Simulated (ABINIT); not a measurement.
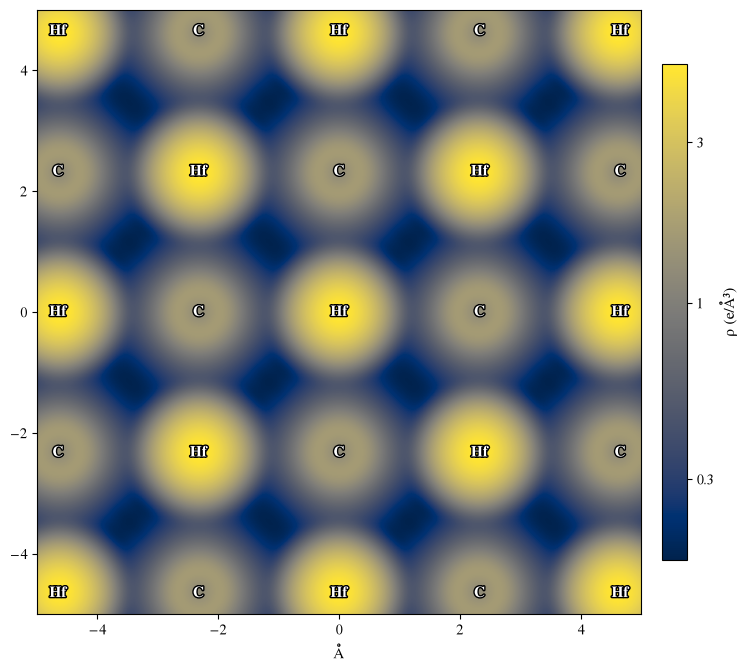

The picture shows: HfC. Valence pseudo-density on the (010) plane of the conventional cell.

Space group Fm-3m.

Theory: ABINIT Kohn-Sham DFT of a periodic cell, r2SCAN, JTH PAW PBE v2.0 in ABINIT 10.8.3.

Core electrons are frozen (PAW), and the valence fields are smoothed inside the atomic spheres.

**What do the fields say about this system?**

Atoms in the plane: Hf and C.
Hf–C (2.32 Å): ρ is about 0.5 e/Å³ halfway.
Between the atoms the lowest density in this plane is 0.17 e/Å³.

The r2SCAN single point behind this (2 atoms in its input) needed 70 s (wall time) on one thread of Intel Xeon 6975P-C (Granite Rapids). Launch command: `abinit run.abi > log 2>&1`. The host was shared, so the time is rough.
